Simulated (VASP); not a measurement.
# ZnCu: X-ray absorption with a core hole, part 2 of 2

What does the core hole do to the absorption edge in ZnCu? The cell has space group Pm-3m. The start is a cell from a database of measured crystal structures.

VASP 6.6.1, plane waves and PAW; the level of theory is named at each step.

Still holding for the runs below: The k-mesh is coarse for a metal.

So far: The structure; Supercell without a hole.

## Step 3: K edge, Wyckoff site Zn b, full hole, excited electron kept

This step: supercell core-hole method, PBE, full hole, excited electron kept; plane waves and PAW (Zn, Zn, Cu) (VASP 6.6.1).

One core electron of the first atom, a species of its own in POSCAR, is moved to the lowest empty state, so the cell stays neutral. NBANDS covers the range above the edge.

File INCAR:

```
SYSTEM = ZnCu
PREC = Accurate
ENCUT = 400
EDIFF = 1E-06
NELM = 100
ISMEAR = 0
SIGMA = 0.05
LREAL = .FALSE.
ALGO = Normal
GGA = PE
NBANDS = 216
LASPH = .TRUE.
LWAVE = .FALSE.
LCHARG = .FALSE.
KPAR = 2
ICORELEVEL = 2
CLNT = 1
CLN = 1
CLL = 0
CLZ = 1
CH_LSPEC = .TRUE.
CH_NEDOS = 1500
CH_SIGMA = 1
```

File POSCAR:

```
ZnCu
1.0
    5.8900000000      0.0000000000      0.0000000000
    0.0000000000      5.8900000000      0.0000000000
    0.0000000000      0.0000000000      5.8900000000
Zn Zn Cu
1 7 8
Direct
    0.2500000000      0.2500000000      0.2500000000
    0.2500000000      0.2500000000      0.7500000000
    0.2500000000      0.7500000000      0.2500000000
    0.2500000000      0.7500000000      0.7500000000
    0.7500000000      0.2500000000      0.2500000000
    0.7500000000      0.2500000000      0.7500000000
    0.7500000000      0.7500000000      0.2500000000
    0.7500000000      0.7500000000      0.7500000000
    0.0000000000      0.0000000000      0.0000000000
    0.0000000000      0.0000000000      0.5000000000
    0.0000000000      0.5000000000      0.0000000000
    0.0000000000      0.5000000000      0.5000000000
    0.5000000000      0.0000000000      0.0000000000
    0.5000000000      0.0000000000      0.5000000000
    0.5000000000      0.5000000000      0.0000000000
    0.5000000000      0.5000000000      0.5000000000
```

File KPOINTS:

```
Automatic mesh
0
Gamma
3 3 3
0 0 0
```

Potentials, in the order of the species: Zn, Zn and Cu (PBE family, release 64).

Run with:

```bash
$ mpirun -np 8 vasp_std
```

Output:

```text
[banner, memory and clock lines left out]
running    8 mpi-ranks, on    1 nodes
 distrk:  each k-point on    4 cores,    2 groups
 distr:  one band on    1 cores,    4 groups

 POSCAR found type information on POSCAR ZnZnCu
 POSCAR found :  3 types and      16 ions
|                                                                             |
|           W    W    AA    RRRRR   N    N  II  N    N   GGGG   !!!           |
|           W    W   A  A   R    R  NN   N  II  NN   N  G    G  !!!           |
|           W    W  A    A  R    R  N N  N  II  N N  N  G       !!!           |
|           W WW W  AAAAAA  RRRRR   N  N N  II  N  N N  G  GGG   !            |
|           WW  WW  A    A  R   R   N   NN  II  N   NN  G    G                |
|           W    W  A    A  R    R  N    N  II  N    N   GGGG   !!!           |
|                                                                             |
|     For optimal performance we recommend to set                             |
|       NCORE = 2 up to number-of-cores-per-socket                            |
|     NCORE specifies how many cores store one orbital (NPAR=cpu/NCORE).      |
|     This setting can greatly improve the performance of VASP for DFT.       |
|     The default, NCORE=1 might be grossly inefficient on modern             |
|     multi-core architectures or massively parallel machines. Do your        |
|     Unfortunately you need to use the default for GW and RPA                |
|     calculations (for HF NCORE is supported but not extensively tested      |
|     yet).                                                                   |
|                                                                             |

 LDA part: xc-table for (Slater+PW92), standard interpolation
 POSCAR, INCAR and KPOINTS ok, starting setup
 FFT: planning ... GRIDC
 FFT: planning ... GRID_SOFT
 FFT: planning ... GRID
 WAVECAR not read
 entering main loop
       N       E                     dE             d eps       ncg     rms          rms(c)
DAV:   1     0.132260625191E+04    0.13226E+04   -0.43159E+04  1768   0.125E+03
DAV:   2     0.986117021002E+02   -0.12240E+04   -0.10756E+04  1728   0.275E+02
DAV:   3    -0.174908238996E+03   -0.27352E+03   -0.24898E+03  1800   0.126E+02
DAV:   4    -0.191186505755E+03   -0.16278E+02   -0.16029E+02  1976   0.360E+01
DAV:   5    -0.191373169839E+03   -0.18666E+00   -0.18654E+00  1976   0.438E+00    0.480E+01
DAV:   6    -0.189865662413E+03    0.15075E+01   -0.26337E+01  2424   0.618E+01    0.230E+01
DAV:   7    -0.181885275166E+03    0.79804E+01   -0.12264E+01  2256   0.706E+01    0.139E+01
DAV:   8    -0.181427244507E+03    0.45803E+00   -0.70959E-01  2688   0.655E+00    0.282E+00
DAV:   9    -0.181390743626E+03    0.36501E-01   -0.12381E-01  2504   0.175E+00    0.887E-01
DAV:  10    -0.181385580240E+03    0.51634E-02   -0.13644E-02  2128   0.101E+00    0.213E-01
DAV:  11    -0.181385575911E+03    0.43292E-05   -0.55903E-03  1912   0.542E-01    0.717E-02
DAV:  12    -0.181385619229E+03   -0.43318E-04   -0.85045E-04  2256   0.130E-01    0.280E-02
DAV:  13    -0.181385632036E+03   -0.12807E-04   -0.19276E-04  2000   0.711E-02    0.190E-02
DAV:  14    -0.181385630524E+03    0.15114E-05   -0.26362E-05  2184   0.355E-02    0.102E-02
DAV:  15    -0.181385629763E+03    0.76140E-06   -0.36479E-06  1664   0.120E-02
   1 F= -.18138563E+03 E0= -.18137901E+03  d E =-.132370E-01
 Starting Core_Hole_Spec
 Ending Core_Hole_Spec
```

It took 57 s on 8 MPI ranks of AMD EPYC 7R43, shared host; peak memory 1.2 GiB.

From OUTCAR (step 3):

```text
 Found      4 irreducible k-points:

   k-points           NKPTS =      4   k-points in BZ     NKDIM =      4   number of bands    NBANDS=    216

   NELECT =     185.0000    total number of electrons

 the core state eigenenergies are
   1-  1s  -9928.7119  2s  -1254.4804  2p  -1118.2490  3s   -140.2052  3p    -94.1221

   2-  1s  -9516.2857  2s  -1149.8475  2p   -995.5002  3s   -120.7505  3p    -74.9037

   3-  1s  -9516.2857  2s  -1149.8475  2p   -995.5002  3s   -120.7505  3p    -74.9037

   4-  1s  -9516.2575  2s  -1149.8193  2p   -995.4723  3s   -120.7092  3p    -74.8615

   5-  1s  -9516.2857  2s  -1149.8475  2p   -995.5002  3s   -120.7505  3p    -74.9037

   6-  1s  -9516.2575  2s  -1149.8193  2p   -995.4723  3s   -120.7092  3p    -74.8615

   7-  1s  -9516.2575  2s  -1149.8193  2p   -995.4723  3s   -120.7092  3p    -74.8615

   8-  1s  -9516.1828  2s  -1149.7478  2p   -995.4006  3s   -120.6320  3p    -74.7839

   9-  1s  -8843.6172  2s  -1055.9149  2p   -910.3789  3s   -107.4857  3p    -64.8513

  10-  1s  -8843.6172  2s  -1055.9149  2p   -910.3789  3s   -107.4857  3p    -64.8513

  11-  1s  -8843.6172  2s  -1055.9149  2p   -910.3789  3s   -107.4857  3p    -64.8513

  12-  1s  -8843.6172  2s  -1055.9149  2p   -910.3789  3s   -107.4857  3p    -64.8513

  13-  1s  -8843.6172  2s  -1055.9149  2p   -910.3789  3s   -107.4857  3p    -64.8513

  14-  1s  -8843.6172  2s  -1055.9149  2p   -910.3789  3s   -107.4857  3p    -64.8513

  15-  1s  -8843.6172  2s  -1055.9149  2p   -910.3789  3s   -107.4857  3p    -64.8513

  16-  1s  -8843.6172  2s  -1055.9149  2p   -910.3789  3s   -107.4857  3p    -64.8513

 E-fermi :   5.4942

 k-point     1 :       0.0000    0.0000    0.0000
  band No.  band energies     occupation
    ...
     89       3.6086      2.00000
     90       3.6086      2.00000
     91       3.7240      2.00000
     92       3.7240      2.00000
     93       3.7240      2.00000
     94       6.6704      0.00000
     95       7.3290      0.00000
     96       7.3290      0.00000
     97       7.5529      0.00000
     98       7.5529      0.00000
    ...

 k-point     2 :       0.3333    0.0000    0.0000
  band No.  band energies     occupation
    ...
     89       3.6487      2.00000
     90       3.6487      2.00000
     91       4.7271      2.00000
     92       4.8216      2.00000
     93       4.8216      2.00000
     94       7.0105      0.00000
     95       7.0105      0.00000
     96       7.1647      0.00000
     97       7.7533      0.00000
     98       7.9396      0.00000
    ...

  Total        4.0052227      4.0052227      4.0052227     -0.0000000     -0.0000000     -0.0000000
  in kB       31.4044629     31.4044629     31.4044629     -0.0000000     -0.0000000     -0.0000000
  external PRESSURE =      31.4044629 kB  Pullay stress =       0.0000000 kB

 POSITION                                       TOTAL-FORCE (eV/Angst)
 -----------------------------------------------------------------------------------
      1.47250      1.47250      1.47250        -0.000000     -0.000000      0.000000
      1.47250      1.47250      4.41750        -0.000000     -0.000000      0.000000
      1.47250      4.41750      1.47250        -0.000000     -0.000000      0.000000
      1.47250      4.41750      4.41750        -0.000000     -0.000000      0.000000
      4.41750      1.47250      1.47250        -0.000000     -0.000000      0.000000
      4.41750      1.47250      4.41750        -0.000000     -0.000000     -0.000000
      4.41750      4.41750      1.47250        -0.000000     -0.000000     -0.000000
      4.41750      4.41750      4.41750        -0.000000     -0.000000     -0.000000
      0.00000      0.00000      0.00000         0.009614      0.009614      0.009614
      0.00000      0.00000      2.94500         0.009614      0.009614     -0.009614
      0.00000      2.94500      0.00000         0.009614     -0.009614      0.009614
      0.00000      2.94500      2.94500         0.009614     -0.009614     -0.009614
      2.94500      0.00000      0.00000        -0.009614      0.009614      0.009614
      2.94500      0.00000      2.94500        -0.009614      0.009614     -0.009614
      2.94500      2.94500      0.00000        -0.009614     -0.009614      0.009614
      2.94500      2.94500      2.94500        -0.009614     -0.009614     -0.009614
 -----------------------------------------------------------------------------------
    total drift:                               -0.000000      0.000000      0.000000

  FREE ENERGIE OF THE ION-ELECTRON SYSTEM (eV)
  ---------------------------------------------------
  free  energy   TOTEN  =      -181.3856297630 eV

  energy  without entropy=     -181.3723927265  energy(sigma->0) =     -181.37901124

[... 8 parts as in an earlier step ...]

[... 2 further parts left out ...]
```

This run has no spin polarisation.

Numbers from this step:

* free energy (TOTEN): -181.3856 eV
* energy at zero smearing: -181.3790 eV
* Fermi energy: 5.494 eV
* pressure: 3.140 GPa

Smoothed further by a Gaussian, to a width of roughly 2 to 2.4 eV in all; heights scale with one over the cell volume; the energy axis is the program's own, and the fall at its high end is where NBANDS ends. Imaginary dielectric function times 10^5, xx against photon energy; read off at these points:

```csv
photon energy (eV),"imaginary dielectric function times 10^5, xx"
9525.7,0
9528.5,8.8e-4
9531.2,0.0110
9533.2,0.0206
9535.9,0.0323
9538.0,0.0426
9538.6,0.0403
9541.4,0.0356
9542.0,0.0382
9544.1,0.0265
9546.1,0.0457
9546.8,0.0441
9548.8,0.0153
9551.5,0.0224
9552.9,0.0269
9554.3,0.0252
9557.0,0.0241
9559.7,0.0235
9561.8,0.0348
9562.4,0.0327
9564.5,0.0194
9567.2,5.2e-4
9569.9,0
```

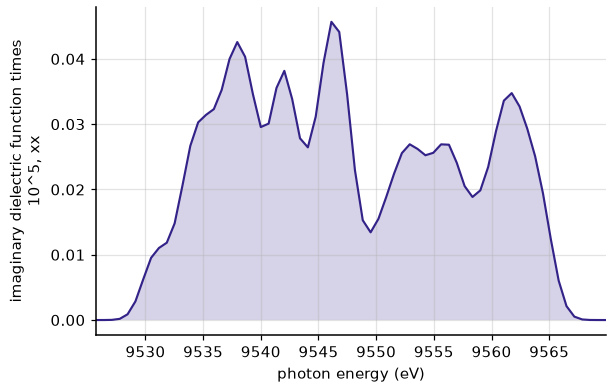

Imaginary dielectric function times 10^5, xx against photon energy.

The smoothed xx curve reaches a tenth of its top at about 9529 eV.

## Step 4: K edge, Wyckoff site Zn b, no hole

This step: supercell core-hole method, PBE, no hole; plane waves and PAW (Zn, Zn, Cu) (VASP 6.6.1).

With CLZ = 0 the final states feel no hole, which shows what the hole does. NBANDS covers the range above the edge.

INCAR: that of step 3 with these lines changed.

```diff
@@ -19,3 +19,3 @@
 CLL = 0
-CLZ = 1
+CLZ = 0
 CH_LSPEC = .TRUE.
```

POSCAR is that of step 3.

KPOINTS is that of step 3.

Run with:

```bash
$ mpirun -np 8 vasp_std
```

Output:

```text
[banner, memory and clock lines left out]
running    8 mpi-ranks, on    1 nodes
 distrk:  each k-point on    4 cores,    2 groups
 distr:  one band on    1 cores,    4 groups

 POSCAR found type information on POSCAR ZnZnCu
 POSCAR found :  3 types and      16 ions
 [... a notice as in an earlier step ...]

 LDA part: xc-table for (Slater+PW92), standard interpolation
 POSCAR, INCAR and KPOINTS ok, starting setup
 FFT: planning ... GRIDC
 FFT: planning ... GRID_SOFT
 FFT: planning ... GRID
 WAVECAR not read
 entering main loop
       N       E                     dE             d eps       ncg     rms          rms(c)
DAV:   1     0.145737130383E+04    0.14574E+04   -0.42634E+04  1768   0.122E+03
DAV:   2     0.244197927928E+03   -0.12132E+04   -0.10645E+04  1728   0.267E+02
DAV:   3    -0.315234269804E+02   -0.27572E+03   -0.25114E+03  1784   0.126E+02
DAV:   4    -0.481846587682E+02   -0.16661E+02   -0.16421E+02  1992   0.363E+01
DAV:   5    -0.483686674485E+02   -0.18401E+00   -0.18390E+00  1976   0.433E+00    0.274E+01
DAV:   6    -0.477336589396E+02    0.63501E+00   -0.25908E+01  2392   0.610E+01    0.181E+01
DAV:   7    -0.395032152388E+02    0.82304E+01   -0.90666E+00  2200   0.613E+01    0.655E+00
DAV:   8    -0.394680330015E+02    0.35182E-01   -0.59238E-01  2280   0.312E+00    0.361E+00
DAV:   9    -0.393973761258E+02    0.70657E-01   -0.36364E-02  2448   0.172E+00    0.265E-01
DAV:  10    -0.393969639902E+02    0.41214E-03   -0.43938E-03  2688   0.410E-01    0.998E-02
DAV:  11    -0.393970859188E+02   -0.12193E-03   -0.12225E-03  1984   0.247E-01    0.542E-02
DAV:  12    -0.393970571377E+02    0.28781E-04   -0.14799E-04  1992   0.112E-01    0.172E-02
DAV:  13    -0.393970580521E+02   -0.91433E-06   -0.37611E-05  1976   0.219E-02    0.141E-02
DAV:  14    -0.393970532662E+02    0.47859E-05   -0.41866E-06  1976   0.258E-02    0.269E-03
DAV:  15    -0.393970531734E+02    0.92779E-07   -0.65589E-07  1048   0.537E-03
   1 F= -.39397053E+02 E0= -.39389596E+02  d E =-.149138E-01
 Starting Core_Hole_Spec
 Ending Core_Hole_Spec
```

Run time: 57 s. Hardware: 8 MPI ranks; peak memory 1.2 GiB.

OUTCAR, selected parts (step 4):

```text
 Found      4 irreducible k-points:

   NELECT =     184.0000    total number of electrons

 the core state eigenenergies are
   1-  1s  -9516.3516  2s  -1149.9137  2p   -995.5666  3s   -120.8053  3p    -74.9578

   2-  1s  -9516.3516  2s  -1149.9137  2p   -995.5666  3s   -120.8053  3p    -74.9578

   3-  1s  -9516.3516  2s  -1149.9137  2p   -995.5666  3s   -120.8053  3p    -74.9578

   4-  1s  -9516.3517  2s  -1149.9137  2p   -995.5667  3s   -120.8053  3p    -74.9578

   5-  1s  -9516.3516  2s  -1149.9137  2p   -995.5666  3s   -120.8053  3p    -74.9578

   6-  1s  -9516.3517  2s  -1149.9137  2p   -995.5667  3s   -120.8053  3p    -74.9578

   7-  1s  -9516.3517  2s  -1149.9137  2p   -995.5667  3s   -120.8053  3p    -74.9578

   8-  1s  -9516.3519  2s  -1149.9139  2p   -995.5668  3s   -120.8054  3p    -74.9579

   9-  1s  -8843.6839  2s  -1055.9772  2p   -910.4416  3s   -107.5512  3p    -64.9171

  10-  1s  -8843.6839  2s  -1055.9772  2p   -910.4416  3s   -107.5512  3p    -64.9171

  11-  1s  -8843.6839  2s  -1055.9772  2p   -910.4416  3s   -107.5512  3p    -64.9171

  12-  1s  -8843.6839  2s  -1055.9772  2p   -910.4416  3s   -107.5512  3p    -64.9171

  13-  1s  -8843.6839  2s  -1055.9772  2p   -910.4416  3s   -107.5512  3p    -64.9171

  14-  1s  -8843.6839  2s  -1055.9772  2p   -910.4416  3s   -107.5512  3p    -64.9171

  15-  1s  -8843.6839  2s  -1055.9772  2p   -910.4416  3s   -107.5512  3p    -64.9171

  16-  1s  -8843.6839  2s  -1055.9772  2p   -910.4416  3s   -107.5512  3p    -64.9171

 E-fermi :   5.5051

 k-point     1 :       0.0000    0.0000    0.0000
  band No.  band energies     occupation
    ...
     89       3.6542      2.00000
     90       3.6542      2.00000
     91       3.6542      2.00000
     92       3.6542      2.00000
     93       3.6542      2.00000
     94       7.2945      0.00000
     95       7.2945      0.00000
     96       7.2945      0.00000
     97       7.6439      0.00000
     98       7.6439      0.00000
    ...

 k-point     2 :       0.3333    0.0000    0.0000
  band No.  band energies     occupation
    ...
     89       3.6105      2.00000
     90       3.6105      2.00000
     91       4.7936      2.00000
     92       4.8977      2.00000
     93       4.8977      2.00000
     94       7.1132      0.00000
     95       7.1132      0.00000
     96       7.4574      0.00000
     97       7.8611      0.00000
     98       8.1070      0.00000
    ...

  Total        3.7520260      3.7520260      3.7520260     -0.0000000     -0.0000000     -0.0000000
  in kB       29.4191783     29.4191783     29.4191783     -0.0000000     -0.0000000     -0.0000000
  external PRESSURE =      29.4191783 kB  Pullay stress =       0.0000000 kB

 POSITION                                       TOTAL-FORCE (eV/Angst)
 -----------------------------------------------------------------------------------
      1.47250      1.47250      1.47250        -0.000000     -0.000000      0.000000
      1.47250      1.47250      4.41750        -0.000000     -0.000000      0.000000
      1.47250      4.41750      1.47250        -0.000000     -0.000000      0.000000
      1.47250      4.41750      4.41750        -0.000000     -0.000000      0.000000
      4.41750      1.47250      1.47250        -0.000000     -0.000000      0.000000
      4.41750      1.47250      4.41750        -0.000000     -0.000000      0.000000
      4.41750      4.41750      1.47250        -0.000000     -0.000000      0.000000
      4.41750      4.41750      4.41750        -0.000000     -0.000000      0.000000
      0.00000      0.00000      0.00000        -0.000017     -0.000017     -0.000017
      0.00000      0.00000      2.94500        -0.000017     -0.000017      0.000017
      0.00000      2.94500      0.00000        -0.000017      0.000017     -0.000017
      0.00000      2.94500      2.94500        -0.000017      0.000017      0.000017
      2.94500      0.00000      0.00000         0.000017     -0.000017     -0.000017
      2.94500      0.00000      2.94500         0.000017     -0.000017      0.000017
      2.94500      2.94500      0.00000         0.000017      0.000017     -0.000017
      2.94500      2.94500      2.94500         0.000017      0.000017      0.000017
 -----------------------------------------------------------------------------------
    total drift:                               -0.000000      0.000000      0.000000

  FREE ENERGIE OF THE ION-ELECTRON SYSTEM (eV)
  ---------------------------------------------------
  free  energy   TOTEN  =       -39.3970531734 eV

  energy  without entropy=      -39.3821393562  energy(sigma->0) =      -39.38959626

[... 9 parts as in an earlier step ...]

[... 2 further parts left out ...]
```

This step gave:

```yaml
free_energy_toten: -39.40 eV
energy_at_zero_smearing: -39.39 eV
fermi_energy: 5.505 eV
pressure: 2.942 GPa
```

Smoothed further by a Gaussian, to a width of roughly 2 to 2.4 eV in all; heights scale with one over the cell volume; the energy axis is the program's own, and the fall at its high end is where NBANDS ends. Table of imaginary dielectric function times 10^5, xx by photon energy; read off at these points:

```csv
photon energy (eV),"imaginary dielectric function times 10^5, xx"
9528.0,1.6e-4
9530.0,0.00433
9532.0,0.00777
9534.0,0.0146
9536.0,0.0201
9538.0,0.0272
9538.8,0.0281
9540.0,0.0250
9542.0,0.0286
9542.8,0.0294
9544.0,0.0250
9546.0,0.0331
9546.8,0.0397
9548.0,0.0336
9550.0,0.0152
9552.0,0.0207
9554.0,0.0226
9556.0,0.0259
9556.2,0.0264
9558.0,0.0208
9560.0,0.0196
9562.0,0.0306
9563.0,0.0344
9564.0,0.0297
9566.0,0.00742
9568.0,1.6e-4
9570.0,0
```

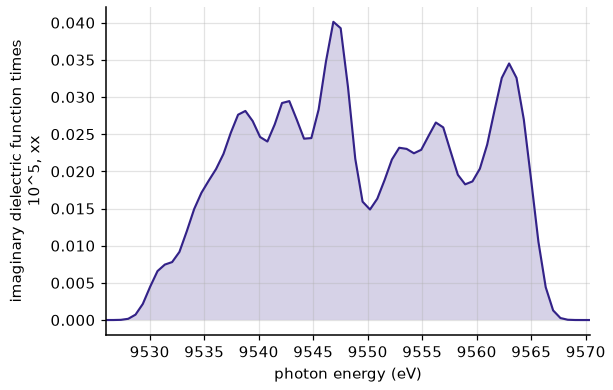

Imaginary dielectric function times 10^5, xx against photon energy.

The smoothed xx curve reaches a tenth of its top at about 9530 eV.

## Step 5: Summary

This step: supercell core-hole method, PBE; plane waves and PAW (VASP 6.6.1).

Derived from the runs above.

Core-hole runs:

| site | hole | cost (core minutes) |
| --- | --- | --- |
| Zn b | full hole, excited electron kept | 7.6 |
| Zn b | no hole | 7.6 |

## Step 6: Summary of results

```json
{
 "K edge of Zn b, full hole, excited electron kept": "xx reaches a tenth of its top at 9529.5 eV on the program's axis; share within the next 5 eV of the next 20 eV: 13 %",
 "K edge of Zn b, no hole": "xx reaches a tenth of its top at 9529.9 eV on the program's axis; share within the next 5 eV of the next 20 eV: 11 %"
}
```

In words: The Zn K edge, for light polarised along x, reaches a tenth of its top at 9529.5 eV on the program's axis. That mark passes over any weaker pre-edge, and only dipole transitions enter. The electron from the core stays in the cell and fills some of the lowest empty states. Whether the program still counts those as final states wasn't checked, so features at and just under the onset are in doubt. Share of the first 20 eV of absorption that lies within 5 eV of the onset: 11 % with no hole and 13 % with full hole, excited electron kept. The hole draws weight to the edge. One site of the element was run (Wyckoff letter b). With 16 atoms and a 3×3×3 mesh the peak shapes still carry the imprint of the mesh, and the holes are close enough to feel one another. The fall at the high end is where NBANDS ends. The other core electrons stay frozen, so neither the program's energy axis nor the change of TOTEN is an excitation energy; spectra are aligned at the onset when set beside measurement. The given cell is kept, although it stands at +3.2 GPa at PBE and ENCUT = 400 eV, which holds the mismatch of the given cell with this functional and any basis-set error. Not tabulated here, as repeats of values shown or as unfit to read for their mesh, reference level or band range: core levels (K edge).

[Lines on the potential files, build, host, timing and source positions are cut from VASP's logs without a mark.]

[Logs are printed without paths, hosts, clocks, repeated set-up lines and the standing remarks that a program may print on its own settings, such as how far it seeks lower states.]

[Hosts, paths, dates, database ids (printed as entryN), source tags and the programs' standing remarks are cut or masked in the printed files.]
